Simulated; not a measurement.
# GaCuSe2 (I-42d): G0W0 levels on several kinds of atomic data

Wanted: the error that frozen cores and pseudisation leave in GW for GaCuSe2 (I-42d).

Program: an electronic-structure code. Level of theory: G0W0 on PBE, plane waves, several kinds of atomic data. Results are calculated unless marked as measured.

In doubt: one-shot GW on d or f shells is unsure, so the values of those runs are not to be relied on.

## (1) Starting point

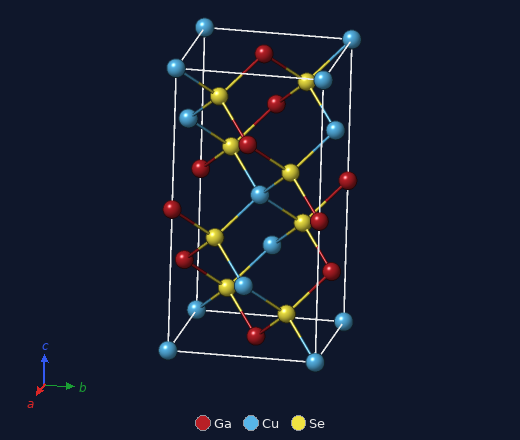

The starting structure, seen slightly off an axis (gallium red, copper blue, selenium yellow). This picture shows the conventional cell, with its axes. Bonds to atoms that aren't drawn are left out. Some periodic images of atoms are drawn too.

The cell and positions come from the Crystallography Open Database and are kept as given unless a step says otherwise.

## (2) PAW set soft_1 data

Now the one-shot GW correction: screening in the RPA, then the self-energy of the levels asked for. This step takes PAW set soft_1 files.

This step: G0W0 on PBE, plane waves, PAW; PAW set soft_1.

input.yaml

```yaml
crystal:
  lattice:
    - [-2.80955, 2.80955, 5.513]
    - [2.80955, -2.80955, 5.513]
    - [2.80955, 2.80955, -5.513]
  atoms:
    - { symbol: Ga, position: [0.5, 0.5, 0.0] }
    - { symbol: Ga, position: [0.25, 0.75, 0.5] }
    - { symbol: Cu, position: [0.0, 0.0, 0.0] }
    - { symbol: Cu, position: [0.75, 0.25, 0.5] }
    - { symbol: Se, position: [0.375, 0.37562, 0.50062] }
    - { symbol: Se, position: [0.62438, 0.125, 0.99938] }
    - { symbol: Se, position: [0.875, 0.87438, 0.49938] }
    - { symbol: Se, position: [0.12562, 0.625, 0.00062] }
kpoints:
  mp_grid: { grid: [4, 4, 4] }
hamiltonian:
  xc: pbe
  pseudopotentials: { kind: paw, paw: { folder: soft_1 } }
scf:
  occupations: { method: fixed }
gw:
  n_empty_bands: 726
  ecut_chi: 150.0
  qp_bands: [v6, c3]
  qp_kpoints: [[0, 0, 0]]
  screening: { model: contour_deformation }
```

The run is started by

```bash
dft run input.yaml --threads 2 --pin off --max-ram 73728MiB --backend cuda --events-out ev --progress --plain --runs-dir out --devices 1 --max-vram 13GiB
```

Numbers of over 12 decimals in the logs are rounded to 6 here.

The log of the run:

```text
GPUs: using 1 of 1 available (devices: 1).
Engine: dft, x86_64-unknown-linux-gnu
Pseudopotentials: kind: paw
Pseudopotential: Ga, paw, valence charge 13, recommended cutoff 420 eV (normal), soft_1/Ga.paw
Pseudopotential: Cu, paw, valence charge 19, recommended cutoff 420 eV (normal), soft_1/Cu.paw
Pseudopotential: Se, paw, valence charge 16, recommended cutoff 420 eV (normal), soft_1/Se.paw
Functional definition: PBE
  parameter kappa = 0.804
  parameter beta = 0.066725
  exchange = pbe_x(kappa = kappa, mu = beta*pi^2/3)
  correlation = pbe_c(beta = beta)
device memory: the entry about to start is reckoned to put 3.1 GiB on a device that reports 45.1 GiB free (of which the cap on the GPU budget leaves the run 13.0 GiB)
GPU FFT provider: cuFFT
GPU libraries: cuBLAS 13.8.2, cuFFT 12.4.0, cuSOLVER 12.3.4
Crystal: 8 atoms, lattice volume = 174.069 Å³
Basis set: ecut = 420 eV, 3451 PW (Γ)
Bands: 77, of which v1, the nominal top of the filled ones, is band 64 counted from 1 (63 counted from 0)
Symmetry: 8 space group operations
Space group: I-42d (ITA 122), of the structure as read, at distance tolerance 5.6e-5 Å
k-points: 13 of 64 (time reversal used)
Non-local potential: Ga, projectors of the file, l = 0: 2, l = 1: 2, l = 2: 3, l = 3: 1
Non-local potential: Cu, projectors of the file, l = 0: 3, l = 1: 2, l = 2: 3, l = 3: 1
Non-local potential: Se, projectors of the file, l = 0: 2, l = 1: 2, l = 2: 3, l = 3: 1
PAW form: soft (Blöchl's): semilocal exchange-correlation on the pseudo side does not see the compensation charge
PAW one-centre angular grid: Ga, 590 points (default); XC on 64 Gauss nodes
PAW one-centre angular grid: Cu, 590 points (default); XC on 64 Gauss nodes
PAW one-centre angular grid: Se, 590 points (default); XC on 64 Gauss nodes
Initial density: superposition of atomic densities (chi_scale 0.1, normalization cell, long waves kept (reshape's long-wave potential 0.00 eV rms))
Initial wavefunctions: pseudopotential atomic-orbital guess
GPU buffer pool allocated for 110592 grid points (all kernels)
GPU transforms: local potential and band sums: pruned to the plane-wave sphere, on 45×45×45
Functional: x = pbe(κ = 0.804, μ = 0.219515), c = pbe(β = 0.066725)
SCF iter   1: F=—  HF=-42697.620019 eV  |F-HF|=—  |Δ(HF+E_count)|=         —  Δρ=5.71e-2  dr2=4.13e0  ethr=3.10e-3  ⟨swp⟩=4.5  Hψ=2816  notcnv=0  defer=131
preconditioner: auto → Resta (q_TF=auto, 2.592 Å⁻¹)  ε∞=4.4  [insulator: Δε(μ)=0.558 eV  Ē_g=12.923 eV  n_scr=60 (ndim 8)  ℏωp=23.9 eV  f_vac=0.054  ε∞_Penn≈4.4]
SCF iter   2: F=—  HF=-42696.890323 eV  |F-HF|=—  |Δ(HF+E_count)|=   7.30e-1  Δρ=4.55e-2  dr2=1.93e0  ethr=3.10e-3  ⟨swp⟩=2.5  Hψ=1710  notcnv=0  defer=102
SCF iter   3: F=—  HF=-42696.702987 eV  |F-HF|=—  |Δ(HF+E_count)|=   1.87e-1  Δρ=2.54e-2  dr2=8.62e-1  ethr=1.51e-3  ⟨swp⟩=2.0  Hψ=2022  notcnv=0  defer=136
SCF iter   4: F=—  HF=-42696.493215 eV  |F-HF|=—  |Δ(HF+E_count)|=   2.10e-1  Δρ=7.20e-3  dr2=6.46e-2  ethr=6.73e-4  ⟨swp⟩=2.0  Hψ=1325  notcnv=0  defer=136
SCF iter   5: F=—  HF=-42696.497611 eV  |F-HF|=—  |Δ(HF+E_count)|=   4.40e-3  Δρ=3.60e-3  dr2=1.53e-2  ethr=5.04e-5  ⟨swp⟩=2.1  Hψ=1406  notcnv=0  defer=141
SCF iter   6: F=—  HF=-42696.495415 eV  |F-HF|=—  |Δ(HF+E_count)|=   2.20e-3  Δρ=9.61e-4  dr2=1.97e-3  ethr=1.19e-5  ⟨swp⟩=2.0  Hψ=1403  notcnv=0  defer=143
SCF iter   7: F=—  HF=-42696.496710 eV  |F-HF|=—  |Δ(HF+E_count)|=   1.30e-3  Δρ=5.72e-4  dr2=5.96e-4  ethr=1.54e-6  ⟨swp⟩=2.0  Hψ=1661  notcnv=0  defer=143
SCF iter   8: F=—  HF=-42696.496999 eV  |F-HF|=—  |Δ(HF+E_count)|=   2.89e-4  Δρ=2.53e-4  dr2=6.03e-5  ethr=4.66e-7  ⟨swp⟩=2.0  Hψ=1663  notcnv=0  defer=143
SCF iter   9: F=—  HF=-42696.497036 eV  |F-HF|=—  |Δ(HF+E_count)|=   3.71e-5  Δρ=4.81e-5  dr2=2.97e-6  ethr=4.71e-8  ⟨swp⟩=2.0  Hψ=1244  notcnv=0  defer=92
SCF iter  10: F=—  HF=-42696.497043 eV  |F-HF|=—  |Δ(HF+E_count)|=   6.63e-6  Δρ=1.16e-5  dr2=1.63e-7  ethr=2.32e-9  ⟨swp⟩=2.0  Hψ=1294  notcnv=0  defer=92
SCF iter  11: F=-42696.497043 eV  HF=-42696.497043 eV  |F-HF|=3.20e-9  |Δ(HF+E_count)|=   2.46e-7  Δρ=2.39e-6  dr2=7.70e-9  ethr=7.81e-11  ⟨swp⟩=9.2  Hψ=4028  notcnv=0
SCF 1 converged in 11 iterations: F = -42696.497043 eV  dr2 = 7.70e-9
[...]
device memory: the entry about to start is reckoned to put 3.8 GiB (of the 3.9 GiB reckoned in all, the device holds 0.1 GiB already) on a device that reports 44.9 GiB free (of which the cap on the GPU budget leaves the run 12.9 GiB)
NSCF: frozen V_eff on 13 k-points
[...]
device memory: the entry about to start is reckoned to put 7.5 GiB on a device that reports 44.9 GiB free (of which the cap on the GPU budget leaves the run 13.0 GiB)
NSCF: frozen V_eff on 13 k-points
G₀W₀ screening: q 1/13
[... further progress lines ...]
device memory: the entry about to start is reckoned to put 1.3 GiB on a device that reports 39.1 GiB free (of which the cap on the GPU budget leaves the run 13.0 GiB)
NSCF: frozen V_eff on 1 k-points
device memory: the entry about to start is reckoned to put 1.3 GiB on a device that reports 39.1 GiB free (of which the cap on the GPU budget leaves the run 13.0 GiB)
NSCF: frozen V_eff on 1 k-points
SCF converged after 11 iterations
Free energy (F): -42696.497043 eV
Harris-Foulkes:  -42696.497043 eV  (|F-HF|=3.20e-9)
Internal energy: -42696.497043 eV  (E = F + TS)
E sigma→0 (E₀):  -42696.497043 eV
Fermi energy:    8.540614 eV
--- Per-component energies (eV) ---
  E_band       = -2654.378959
  E_kinetic    = 1189.824999
  E_local      = -25672.452363  (includes V_loc(G=0)·N_el)
  E_nonlocal   = 193.925532
  E_hartree    = 12677.156340
  E_xc         = -603.508695
  E_vxc        = -649.684831  (∫ρ·V_xc dr)
  E_paw        = -16145.337737  (= ΣΔE_a)
  E_vpaw       = -3070.296283  (= ΣTr[D̂ρ^β])
  E_aug_tail   = 0.000064  (compensation charges beyond the density's cutoff)
  E_ewald      = -14336.105182
  E_smearing   = -0.000000  (= −TS)
  E_closure    = -0.000000  (closes the sum)
  Σ components = -42696.497043   (vs F -42696.497043, Δ=0.00e0)
--- Band table (eV; the first three rows and the last of 13) ---
  k-point 0: bands = [... 60 lower, 7.0124, 8.4122, 8.4122, 8.5406, 8.7722, 10.4455, 10.8138, 12.5284, ... 9 higher]
  k-point 1: bands = [... 60 lower, 7.2481, 7.3059, 7.9141, 8.2571, 10.2364, 10.7663, 11.7446, 12.1273, ... 9 higher]
  k-point 2: bands = [... 60 lower, 7.7229, 7.7229, 8.0399, 8.0399, 9.7272, 9.7272, 11.8613, 11.8613, ... 9 higher]
  k-point 12: bands = [... 60 lower, 7.3137, 7.3137, 7.6311, 7.6311, 10.4165, 10.4165, 10.5009, 10.5009, ... 9 higher]
--- G₀W₀: contour deformation, 9 samples at zero and on the imaginary axis and 2 off it, 64 q-points, 726 empty bands' worth ---
  eigenvalues of the whole cell's RPA ε∞ on this k-mesh (on a slab, of 1 + 4πα/V) = 45.6938, 45.6938, 136.0872; static W/v taken at q = 0 is 0.015305
  `?` marks the rows in doubt; gw_qp.tsv's column doubts and the gw_qp event give each row's grounds
    ik  band        ε_KS         Σx   Σc(E_QP)       V_xc       Z   E_QP_lin       E_QP  E_QP is
     0    59      6.9040   -40.2772     8.0302   -31.9974  0.5924     6.6443     6.6543  root ?
     0    60      6.9040   -40.2772     8.0302   -31.9974  0.5924     6.6443     6.6543  root ?
     0    61      7.0124   -41.8713     8.1698   -33.4671  0.5971     6.7690     6.7780  root ?
     0    62      8.4122   -31.2546     4.5013   -26.4129  0.6665     8.0515     8.0718  root
     0    63      8.4122   -31.2546     4.5013   -26.4129  0.6665     8.0515     8.0718  root
     0    64      8.5406   -31.6903     4.6023   -26.7508  0.6656     8.1836     8.2034  root
     0    65      8.7722   -11.1930    -3.5738   -14.8921  0.7270     8.8993     8.8975  root
     0    66     10.4455    -9.6136    -3.3565   -12.9033  0.7258    10.3792    10.3787  root
     0    67     10.8138   -12.6973    -3.4449   -16.2614  0.7095    10.9350    10.9330  root
```

Elapsed: 74 s, on 1 × NVIDIA H100 80GB HBM3 (shared by 6 runs) with 2 threads of AMD EPYC 7R13 (Zen 3), shared host; peak memory 2.3 GiB; 93 s of CPU time.

Reading the cycles: dr2 is the Hartree energy of the density residual (eV), the measure of convergence; HF is the Harris–Foulkes estimate of the energy, which meets the free energy F at convergence.

This step gave:

```yaml
bands_summed: 790
rpa_eps_infinity_on_this_mesh_eigenvalues: 45.69, 45.69, 136.1
plane_waves_in_the_screening_matrix: 727
q_points_in_the_mesh: 64
least_direct_g0w0_gap_on_the_computed_points: 0.6940 eV
```

## (3) Hard PAW data

This step: G0W0 on PBE, plane waves, PAW.

input.yaml: that of step 2 with these lines changed.

```diff
@@ -18,3 +18,3 @@
   xc: pbe
-  pseudopotentials: { kind: paw, paw: { folder: soft_1 } }
+  pseudopotentials: { kind: paw, source: dft }
 scf:
```

The log of the run:

```text
GPUs: using 1 of 1 available (devices: 1).
[...]
GPU FFT provider: cuFFT
GPU libraries: cuBLAS 13.8.2, cuFFT 12.4.0, cuSOLVER 12.3.4
Crystal: 8 atoms, lattice volume = 174.069 Å³
Basis set: ecut = 1020 eV, 12873 PW (Γ)
Bands: 87, of which v1, the nominal top of the filled ones, is band 72 counted from 1 (71 counted from 0)
[... 1 set-up line left out ...]
[...]
k-points: 13 of 64 (time reversal used)
[...]
GPU buffer pool allocated for 512000 grid points (all kernels)
[...]
SCF iter   1: F=—  HF=-51960.907301 eV  |F-HF|=—  |Δ(HF+E_count)|=         —  Δρ=8.20e-2  dr2=7.45e0  ethr=3.10e-3  ⟨swp⟩=5.0  Hψ=3435  notcnv=0  defer=164
[...]
SCF iter  10: F=-51958.511862 eV  HF=-51958.511862 eV  |F-HF|=7.02e-8  |Δ(HF+E_count)|=   9.69e-7  Δρ=4.19e-6  dr2=2.20e-8  ethr=6.94e-11  ⟨swp⟩=10.8  Hψ=5942  notcnv=0
SCF 1 converged in 10 iterations: F = -51958.511862 eV  dr2 = 2.20e-8
[...]
NSCF: frozen V_eff on 13 k-points
[...]
G₀W₀ screening: q 1/13
[... further progress lines ...]
[...]
SCF converged after 10 iterations
Free energy (F): -51958.511862 eV
[...]
Internal energy: -51958.511862 eV  (E = F + TS)
E sigma→0 (E₀):  -51958.511862 eV
Fermi energy:    9.691886 eV
[...]
--- Band table (eV; the first three rows and the last of 13) ---
  k-point 0: bands = [... 68 lower, 8.1633, 9.5634, 9.5634, 9.6919, 9.9265, 11.5970, 11.9655, 13.6801, ... 11 higher]
  k-point 1: bands = [... 68 lower, 8.3991, 8.4570, 9.0654, 9.4084, 11.3903, 11.9183, 12.8973, 13.2790, ... 11 higher]
  k-point 2: bands = [... 68 lower, 8.8741, 8.8741, 9.1914, 9.1914, 10.8799, 10.8799, 13.0141, 13.0141, ... 11 higher]
  k-point 12: bands = [... 68 lower, 8.4650, 8.4650, 8.7827, 8.7827, 11.5682, 11.5682, 11.6523, 11.6523, ... 11 higher]
[...]
bands read: the sum over 798 bands ends inside a degenerate multiplet in 1 slot, whose members it reads at an even weight; the widest, k=0: bands 798 to 799 (counted from 1) at 1/2 each
[...]
0    67      8.0554   -40.2681     8.0136   -31.9866  0.5931     7.7754     7.7875  root ?
     0    68      8.0554   -40.2681     8.0136   -31.9866  0.5931     7.7754     7.7875  root ?
     0    69      8.1633   -41.8668     8.1530   -33.4596  0.5974     7.8989     7.9091  root ?
     0    70      9.5634   -31.2512     4.4900   -26.4058  0.6668     9.1850     9.2080  root
     0    71      9.5634   -31.2512     4.4900   -26.4058  0.6668     9.1850     9.2080  root
     0    72      9.6919   -31.6840     4.5898   -26.7410  0.6658     9.3162     9.3387  root
     0    73      9.9265   -11.1801    -3.5832   -14.8794  0.7273    10.0441    10.0426  root
     0    74     11.5970    -9.6097    -3.3596   -12.8997  0.7261    11.5280    11.5274  root
     0    75     11.9655   -12.6956    -3.4554   -16.2615  0.7100    12.0777    12.0760  root
```

Wall time 1.8 min (1 × NVIDIA H100 80GB HBM3 (shared by 6 runs) with 2 threads); peak memory 4.3 GiB; 2.6 min of CPU time.

This step gave:

| Item | Value |
| --- | --- |
| bands summed | 798 |
| RPA ε∞ on this mesh (eigenvalues) | 44.80, 44.80, 131.4 |
| plane waves in the screening matrix | 727 |
| q-points in the mesh | 64 |
| least direct G0W0 gap on the computed points | 0.7039 eV |

## (4) Norm-conserving data

This step: G0W0 on PBE, plane waves, norm-conserving pseudopotentials.

input.yaml: that of step 3 with these lines changed.

```diff
@@ -18,3 +18,3 @@
   xc: pbe
-  pseudopotentials: { kind: paw, source: dft }
+  pseudopotentials: { kind: nc }
 scf:
```

The log of the run:

```text
GPUs: using 1 of 1 available (devices: 1).
[...]
GPU FFT provider: cuFFT
GPU libraries: cuBLAS 13.8.2, cuFFT 12.4.0, cuSOLVER 12.3.4
Crystal: 8 atoms, lattice volume = 174.069 Å³
Basis set: ecut = 1251.723767 eV, 17507 PW (Γ)
Bands: 77, of which v1, the nominal top of the filled ones, is band 64 counted from 1 (63 counted from 0)
[... 1 set-up line left out ...]
[...]
k-points: 13 of 64 (time reversal used)
[...]
0    62      9.3394   -31.2140     4.4868   -26.3782  0.6664     8.9687     8.9905  root
     0    63      9.3394   -31.2140     4.4868   -26.3782  0.6664     8.9687     8.9905  root
     0    64      9.4656   -31.6352     4.5859   -26.7027  0.6656     9.0978     9.1191  root
     0    65      9.6979   -11.2025    -3.5783   -14.9107  0.7273     9.8298     9.8278  root
     0    66     11.3751    -9.5780    -3.3714   -12.8779  0.7260    11.3041    11.3035  root
     0    67     11.7408   -12.6890    -3.4619   -16.2723  0.7097    11.8642    11.8622  root
[key lines of the parts left out:]
SCF converged after 8 iterations
Free energy (F): -27688.893404 eV
Fermi energy:    9.465600 eV
```

It took 1.8 min on 1 × NVIDIA H100 80GB HBM3 (shared by 6 runs) with 2 threads; peak memory 4.8 GiB; 2.8 min of CPU time.

Numbers from this step:

- bands summed: 790
- RPA ε∞ on this mesh (eigenvalues): 46.17, 46.17, 135.0
- plane waves in the screening matrix: 727
- least direct G0W0 gap on the computed points: 0.7087 eV

## (5) The levels at Γ

PBE levels at Γ, in eV from the top filled level at Γ, which need not be the valence top:

```tsv
band	PAW set soft_1	hard PAW	norm-conserving
v6	-1.637	-1.636	-1.634
v5	-1.637	-1.636	-1.634
v4	-1.528	-1.529	-1.532
v3	-0.128	-0.129	-0.126
v2	-0.128	-0.129	-0.126
v1	0.000	0.000	0.000
c1	0.232	0.235	0.232
c2	1.905	1.905	1.909
c3	2.273	2.274	2.275
```

G0W0 levels at Γ, in eV from the top filled level at Γ, which need not be the valence top:

```tsv
band	PAW set soft_1	hard PAW	norm-conserving
v6	-1.549	-1.551	-1.563
v5	-1.549	-1.551	-1.563
v4	-1.425	-1.430	-1.449
v3	-0.132	-0.131	-0.129
v2	-0.132	-0.131	-0.129
v1	0.000	0.000	0.000
c1	0.694	0.704	0.709
c2	2.175	2.189	2.184
c3	2.730	2.737	2.743
```

Times are wall times on 1 × NVIDIA H100 80GB HBM3 (shared by 6 runs) with 2 threads of AMD EPYC 7R13 (Zen 3), shared host, good to a factor of about two.

```tsv
data	cutoff (eV)	plane waves	electrons	time	host memory (GiB)
PAW set soft_1	420	3451	128.0	74 s	2.3
hard PAW	1020	12873	144.0	1.8 min	4.3
norm-conserving	1252	17507	128.0	1.8 min	4.8
```

## (6) Outcome

* PAW set soft_1: direct gap at Γ 0.69 eV (start 0.23 eV)
* hard PAW: direct gap at Γ 0.70 eV (start 0.23 eV)
* norm-conserving: direct gap at Γ 0.71 eV (start 0.23 eV)
* settings: 4×4×4 mesh, 726 empty bands, screening to 150 eV

Against the hard PAW run, the direct G0W0 gap at Γ differs by −0.01 eV (PAW set soft_1) and +0.005 eV (norm-conserving), and the starting gap by −0.003 and −0.002 eV. The largest difference in any level is −0.02 eV, for v4 on norm-conserving data. All runs share mesh, empty bands and screening cutoff, which are modest; harder data converge more slowly in bands, so part of the differences is basis error. The RPA ε∞ on this mesh reaches over 25; with a narrow direct gap a coarse mesh can overstate it, and the correction is then too small. A d shell, filled or nearly so, lies near the gap. One-shot GW converges very slowly in bands there, not always from below, and on a semilocal start the gap tends to come out low; starts rich in exact exchange can overshoot instead. The many-body steps are scalar-relativistic: spin-orbit coupling is not in them.

[Paths, hosts, dates, memory and timing lines, banners, echoed tables and standing remarks are left out of the program output.]

[Logs are printed without paths, hosts, clocks, repeated set-up lines and the standing remarks that a program may print on its own settings, such as how far it seeks lower states.]

[Runs of the session that timed out or met a known fault of the program may be left out.]

[Cells called generated may have been cut or substituted from an entry of the Crystallography Open Database or the Materials Project.]

[Hosts, paths, dates, database ids (printed as entryN), source tags and the programs' standing remarks are cut or masked in the printed files.]
